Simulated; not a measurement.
# AlH2+ (triplet): inputs that go wrong at distance Al1–H2 = 2.798 Å

2 inputs are run for AlH2+ (triplet) as typed; the log has to tell whether the result can be used and what must change.

Computed with an electronic-structure code, Gaussian basis. Level: the settings change from run to run.

19 further runs of the same task are left out: 4 for a known fault of the program, 9 that didn't finish, 6 set aside as unsound or not needed.

## 1. The system

The geometry derives from a PBE0/def2-TZVP stationary point (not a proven minimum). One bond is set to the value named and the two fragments are kept rigid.

3 atoms, charge 1, spin multiplicity 3.

Atoms are counted from 1 here; the program's logs count them from 0.

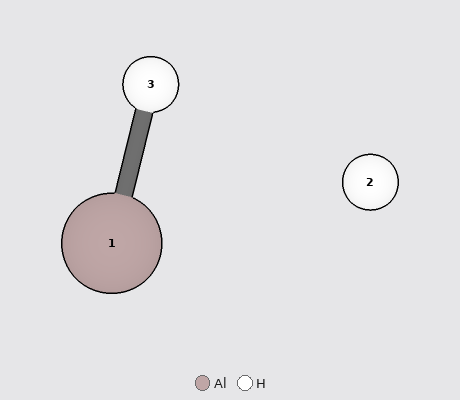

The geometry (aluminium light grey, hydrogen white); atoms are numbered from 1 in the order of the file.

Geometry (Å):

```xyz
3
charge 1, multiplicity 3
Al    0.00000   -0.01953   -0.13398
H     0.00000    1.44198    2.25198
H     0.00000   -0.91911    1.33461
```

## 2. Try 1

Contents of in.yaml:

```yaml
crystal:
  periodic: [false, false, false]
  atoms:
    - {symbol: Al, position_ang: [0.000000, -0.019532, -0.133983]}
    - {symbol: H, position_ang: [0.000000, 1.441976, 2.251976]}
    - {symbol: H, position_ang: [0.000000, -0.919111, 1.334608]}
basis:
  gaussian: {orbitals: "6-31++G**"}
total_charge: 1
magnetization: {spin_polarized: false, initial_magnetization: 2}
hamiltonian: {xc: pbe0}
correlation: {active_space: {window: {electrons: 4, orbitals: 4}}}
accuracy: high
scf: {omitted_lower_state_checks: [cluster_reference]}
```

Launch:

```
$ dft run in.yaml --threads 1 --pin off --events-out ev --progress --plain --max-ram 2393MiB
```

What it wrote:

```text
Error: invalid value for `correlation.active_space`: it starts from restricted Hartree–Fock orbitals; set hamiltonian.xc: hf without magnetization.spin_polarized
```

Run time: 0.03 s. Hardware: 1 thread of Intel Xeon Platinum 8259CL at 2.50GHz, shared host.

What is wrong: The run was refused. An active space is asked on a functional's orbitals. Fix: start from Hartree-Fock.

## 3. Try 2

Contents of in.yaml:

```yaml
crystal:
  periodic: [false, false, false]
  atoms:
    - {symbol: Al, position_ang: [0.000000, -0.019532, -0.133983]}
    - {symbol: H, position_ang: [0.000000, 1.441976, 2.251976]}
    - {symbol: H, position_ang: [0.000000, -0.919111, 1.334608]}
basis:
  gaussian: {orbitals: cc-pVDZ}
total_charge: 1
magnetization: {spin_polarized: false, initial_magnetization: 2}
correlation: {method: sc_nevpt2, electrons: valence, active_space: {window: {electrons: 2, orbitals: 200}}}
scf: {lower_state_search: off}
```

Same command.

What it wrote:

```text
Functional definition: HF
  name "HF"
  cite "Fock, Z. Phys. 61, 126 (1930) doi:10.1007/BF01340294"
  parent pbe
  exchange = exact_x
  correlation = 0
these checks for a lower state are left out or cut short: stability, starts, cluster_reference, orbital_swaps, neighbouring_geometries, increment
267 factors; integrals over basis functions are off by at most 1.2e-3 eV
mean field evaluation 1: about -6602.9043 eV, gradient 5.7e0 eV
mean field evaluation 2: about -6602.9058 eV, gradient 5.7e0 eV
mean field evaluation 4: about -6603.5839 eV, gradient 9.2e-1 eV
mean field evaluation 8: about -6603.6341 eV, gradient 2.9e-2 eV
mean field -6603.63408799 eV, -242.6790766297 hartree, gradient 7.8e-7 eV, S^2 2.000000; 0 other end points of the search recorded, 0 dependent functions left out
reference -6603.63408799 eV, -242.6790766297 hartree; 8, 6 occupied and 20, 22 virtual orbitals, 267 factors
Error: 2 electrons in 200 orbitals form no window around the highest filled level of the reference
```

Wall time 0.15 s (1 thread of Intel Xeon Platinum 8259CL at 2.50GHz, shared host).

Diagnosis: The run stopped with an error. The active window can't be built from these electrons and orbitals. Cure: choose counts that fit the spin, the electrons and the basis.

## 4. How the runs ended

```
try                  level                ended                                                               cause    time
  1  CASSCF(4,4)/6-31++G**              refused                 an active space is asked on a functional's orbitals  0.03 s
  2  NEVPT2(2,200)/cc-pVDZ  stopped by an error  the active window can't be built from these electrons and orbitals  0.15 s
```

1 refused, 1 stopped by an error.
